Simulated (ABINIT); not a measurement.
PbI2 (P-3m1): ε∞ along x against volume

The cell of PbI2 (P-3m1) is scaled evenly and the response computed anew at each volume, on one mesh. The atoms keep their fractional positions. x, y and z are the Cartesian axes of the input cell.

The structure is trigonal, space group P-3m1 (No. 164). The conventional cell has a = 4.555 Å, b = 4.555 Å, c = 6.977 Å, α = 90.00°, β = 90.00°, γ = 120.00°. Around Pb on site a lie 6 I at 3.21 Å. Around I on site d lie 3 Pb at 3.21 Å.

Method: ABINIT 10.8.3, PBE, independent particles, k-mesh 9×9×5, Lorentzian half width 0.04 eV.

Launch of the response step: `optic optic.abi`. The series took 28.4 min in all, its band step included, on 4 threads of Intel(R) Xeon(R) Processor @ 2.70GHz, on a shared host.

| V/V₀ | V (Å³, primitive cell) | ε∞ along x |
| --- | --- | --- |
| 0.94 | 117.84 | ? |
| 0.97 | 121.60 | 7.487 |
| 1.00 | 125.36 | 7.310 |
| 1.03 | 129.13 | 7.154 |
| 1.06 | 132.89 | 7.016 |

For small changes the quantity should be close to linear in ln V.

Working, on the rows shown:

| x = ln(V/V₀) | y = ε∞ along x |
| --- | --- |
| -0.0304592 | 7.487 |
| 0 | 7.31 |
| 0.0295588 | 7.154 |
| 0.0582689 | 7.016 |

Means: x̄ = 0.014342, ȳ = 7.2417. Σ(x − x̄)(y − ȳ) = -0.02322, Σ(x − x̄)² = 0.004374. Slope = -0.02322 / 0.004374 = -5.308; intercept = ȳ − slope · x̄ = 7.3179. The line misses the rows shown by at most 0.0079.

**Question.** Fill in the last column of the withheld row.

**Answer.** At x = -0.061875 the line gives y = 7.6463. The run gave 7.685, so the extrapolation is off by 0.039, 6 % of the range in the table.

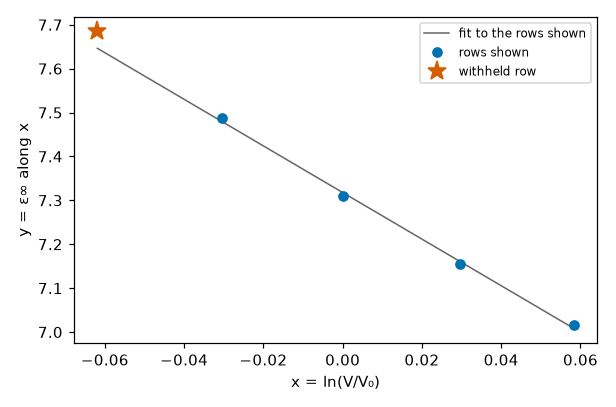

Between the rows on either side of x = 0 the slope is (7.154 − 7.487) / (0.029559 − (-0.030459)) = -5.548. So d ln ε∞/d ln V = -0.76 at V₀: ε∞ rises under slight compression. Excitons are left out and so are local fields. The values come from a sum over the points of one k-mesh and carry its error, which grows as the direct gap shrinks. Spin-orbit coupling is left out.
